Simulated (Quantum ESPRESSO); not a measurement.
# Bands by layer and vacuum level of the (210) face of fcc Al (12-atom slab)

Aim: the bands that angle-resolved photoemission would see on the (210) face of fcc Al (12-atom slab), and the vacuum level.

Method: DFT, PBEsol, plane waves, ultrasoft GBRV pseudopotentials, scalar-relativistic, in Quantum ESPRESSO 7.5.

## 1. The starting structure

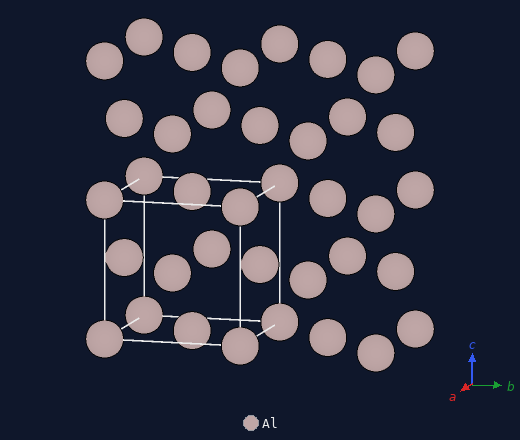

Start, viewed slightly off an axis; aluminium light grey. 1×2×2 cells are drawn. This picture shows the conventional cell, with its axes. Some periodic images of atoms are drawn too.

Structure file:

```cif
data_structure
_symmetry_space_group_name_H-M 'Fm-3m'
_symmetry_Int_Tables_number 225
_cell_length_a 4.0496
_cell_length_b 4.0496
_cell_length_c 4.0496
_cell_angle_alpha 90.000
_cell_angle_beta 90.000
_cell_angle_gamma 90.000
_cell_volume 66.41
loop_
_atom_site_label
_atom_site_type_symbol
_atom_site_symmetry_multiplicity
_atom_site_Wyckoff_symbol
_atom_site_fract_x
_atom_site_fract_y
_atom_site_fract_z
_atom_site_occupancy
Al1 Al 4 a 0.00000 0.00000 0.00000 1
```

## 2. The crystal that the slab is cut from: self-consistent run

The crystal itself, as given and without relaxation, is the reference for what the surface changes.

Contents of scf.in:

```
&control
  calculation = 'scf'
  prefix = 'pes'
  outdir = './tmp'
  pseudo_dir = './pp'
  tprnfor = .true.
  tstress = .true.
/
&system
  ibrav = 0
  nat = 1
  ntyp = 1
  ecutwfc = 40.0
  ecutrho = 200.0
  occupations = 'smearing'
  nbnd = 14
  smearing = 'fd'
  degauss = 0.00367
/
&electrons
  conv_thr = 1e-09
  mixing_beta = 0.5
  electron_maxstep = 120
/
ATOMIC_SPECIES
Al 26.9815 al_pbesol_v1.uspp.F.UPF
CELL_PARAMETERS angstrom
 0.000000000 2.024805000 2.024805000
 2.024805000 0.000000000 2.024805000
 2.024805000 2.024805000 0.000000000
ATOMIC_POSITIONS crystal
Al 0.000000000 0.000000000 0.000000000
K_POINTS automatic
16 16 16 0 0 0
```

Run with:

```bash
> OMP_NUM_THREADS=1 mpirun -n 8 pw.x -nk 8 -in scf.in > scf.out
```

The log of the run:

```text
Program PWSCF v.7.5 starts

     This program is part of the open-source Quantum ESPRESSO suite
     for quantum simulation of materials; please cite
         "P. Giannozzi et al., J. Phys.:Condens. Matter 21 395502 (2009);
         "P. Giannozzi et al., J. Phys.:Condens. Matter 29 465901 (2017);
         "P. Giannozzi et al., J. Chem. Phys. 152 154105 (2020);
          URL
     in publications or presentations arising from this work. More details at

     Parallel version (MPI & OpenMP), running on       8 processor cores
     Number of MPI processes:                 8
     Threads/MPI process:                     1

     MPI processes distributed on     1 nodes
     107785 MiB available memory on the printing compute node when the environment starts

     Current dimensions of program PWSCF are:
     Max number of different atomic species (ntypx) = 10
     Max number of k-points (npk) =  40000
     Max angular momentum in pseudopotentials (lmaxx) =  4
     Message from routine setup:
     using ibrav=0 with symmetry is DISCOURAGED, use correct ibrav instead

     K-points division:     npool     =       8
     Subspace diagonalization in iterative solution of the eigenvalue problem:
     a serial algorithm will be used

     G-vector sticks info
     --------------------
     sticks:   dense  smooth     PW     G-vecs:    dense   smooth      PW
     Sum         409     313    109                 5329     3839     749

     Using Slab Decomposition

     bravais-lattice index     =            0
     lattice parameter (alat)  =       5.4112  a.u.
     unit-cell volume          =     112.0408 (a.u.)^3
     number of atoms/cell      =            1
     number of atomic types    =            1
     number of electrons       =         3.00
     number of Kohn-Sham states=           14
     kinetic-energy cutoff     =      40.0000  Ry
     charge density cutoff     =     200.0000  Ry
     scf convergence threshold =      1.0E-09
     mixing beta               =       0.5000
     number of iterations used =            8  plain     mixing
     Exchange-correlation= SLA  PW   PSX  PSC
                           (   1   4  10   8   0   0   0)

     celldm(1)=   5.411243  celldm(2)=   0.000000  celldm(3)=   0.000000
     celldm(4)=   0.000000  celldm(5)=   0.000000  celldm(6)=   0.000000

     crystal axes: (cart. coord. in units of alat)
               a(1) = (   0.000000   0.707107   0.707107 )
               a(2) = (   0.707107   0.000000   0.707107 )
               a(3) = (   0.707107   0.707107   0.000000 )

     reciprocal axes: (cart. coord. in units 2 pi/alat)
               b(1) = ( -0.707107  0.707107  0.707107 )
               b(2) = (  0.707107 -0.707107  0.707107 )
               b(3) = (  0.707107  0.707107 -0.707107 )

     PseudoPot. # 1 for Al read from file:
     ./pp/al_pbesol_v1.uspp.F.UPF
     Pseudo is Ultrasoft + core correction, Zval =  3.0
     Generated by new atomic code, or converted to UPF format
     Using radial grid of  893 points,  3 beta functions with:
                l(1) =   0
                l(2) =   1
                l(3) =   2
     Q(r) pseudized with  8 coefficients,  rinner =    0.900   0.900   0.900
                                                       0.900   0.900

     atomic species   valence    mass     pseudopotential
     Al                3.00    26.98150     Al( 1.00)

     48 Sym. Ops., with inversion, found

   Cartesian axes

     site n.     atom                  positions (alat units)
         1        Al     tau(   1) = (   0.0000000   0.0000000   0.0000000  )

     number of k points=   145  Fermi-Dirac smearing, width (Ry)=  0.0037

     Number of k-points >= 100: set verbosity='high' to print them.

     Dense  grid:     5329 G-vectors     FFT dimensions: (  25,  25,  25)

     Smooth grid:     3839 G-vectors     FFT dimensions: (  24,  24,  24)

     Estimated max dynamical RAM per process >       6.51 MB

     Estimated total dynamical RAM >      42.99 MB

     Initial potential from superposition of free atoms

     starting charge       2.9976, renormalised to       3.0000
     Starting wfcs are    4 randomized atomic wfcs +   10 random wfcs

     total cpu time spent up to now is        0.2 secs

     per-process dynamical memory:     9.2 Mb

     Self-consistent Calculation

     iteration #  1     ecut=    40.00 Ry     beta= 0.50
     Davidson diagonalization with overlap
     ethr =  1.00E-02,  avg # of iterations =  6.3

     Threshold (ethr) on eigenvalues was too large:
     Diagonalizing with lowered threshold

     Davidson diagonalization with overlap
     ethr =  1.99E-04,  avg # of iterations =  1.5

     total cpu time spent up to now is        0.9 secs

     total energy              =      -6.66496022 Ry
     estimated scf accuracy    <       0.00597570 Ry

     iteration #  2     ecut=    40.00 Ry     beta= 0.50
     Davidson diagonalization with overlap
     ethr =  1.99E-04,  avg # of iterations =  1.0

     total cpu time spent up to now is        1.0 secs

     total energy              =      -6.66454239 Ry
     estimated scf accuracy    <       0.00122590 Ry

     iteration #  3     ecut=    40.00 Ry     beta= 0.50
     Davidson diagonalization with overlap
     ethr =  4.09E-05,  avg # of iterations =  1.7

     total cpu time spent up to now is        1.3 secs

     total energy              =      -6.66459192 Ry
     estimated scf accuracy    <       0.00000294 Ry

     iteration #  4     ecut=    40.00 Ry     beta= 0.50
     Davidson diagonalization with overlap
     ethr =  9.81E-08,  avg # of iterations =  2.7

     total cpu time spent up to now is        1.5 secs

     total energy              =      -6.66459207 Ry
     estimated scf accuracy    <       0.00000002 Ry

     iteration #  5     ecut=    40.00 Ry     beta= 0.50
     Davidson diagonalization with overlap
     ethr =  6.04E-10,  avg # of iterations =  1.5

     total cpu time spent up to now is        1.7 secs

     End of self-consistent calculation

     Number of k-points >= 100: set verbosity='high' to print the bands.

     the Fermi energy is     7.8209 ev

!    total energy              =      -6.66459207 Ry
     estimated scf accuracy    <          8.1E-10 Ry
     smearing contrib. (-TS)   =      -0.00017550 Ry
     internal energy E=F+TS    =      -6.66441657 Ry

     The total energy is F=E-TS. E is the sum of the following terms:
     one-electron contribution =       2.96793471 Ry
     hartree contribution      =       0.00820621 Ry
     xc contribution           =      -4.24847259 Ry
     ewald contribution        =      -5.39208489 Ry

     convergence has been achieved in   5 iterations

     Forces acting on atoms (cartesian axes, Ry/au):

     atom    1 type  1   force =     0.00000000    0.00000000    0.00000000

     Total force =     0.000000     Total SCF correction =     0.000000

     Computing stress (Cartesian axis) and pressure

          total   stress  (Ry/bohr**3)                   (kbar)     P=      -21.02
  -0.00014287   0.00000000  -0.00000000          -21.02        0.00       -0.00
   0.00000000  -0.00014287   0.00000000            0.00      -21.02        0.00
  -0.00000000   0.00000000  -0.00014287           -0.00        0.00      -21.02

     XML data file, charge density, pseudopotentials, collected wavefunctions

     Called by init_run:

     Called by electrons:

     Called by c_bands:

     Called by *egterg:

     Called by h_psi:
                                        0.00s GPU  (     381 calls)

     General routines

     Parallel routines

=------------------------------------------------------------------------------=
   JOB DONE.
=------------------------------------------------------------------------------=
```

The job ended after 2.3 s (8 MPI ranks of Arm Neoverse V1, shared host; 18 s of CPU time).

Numbers from this step:

- free energy: -90.6764 eV
- Fermi energy: 7.821 eV
- pressure: -2.102 GPa

The run ends at a pressure of -2.10 GPa.

(Part 1 of 11 ends here.)

[Logs are printed without paths, hosts, clocks, repeated set-up lines and the standing remarks that a program may print on its own settings, such as how far it seeks lower states.]

[Hosts, paths, dates, database ids (printed as entryN), source tags and the programs' standing remarks are cut or masked in the printed files.]

[Maps of the electrostatic potential energy from the unnamed code leave out the sawtooth potential of an applied field or a dipole correction, so their vacuum need not be flat; work functions include it.]
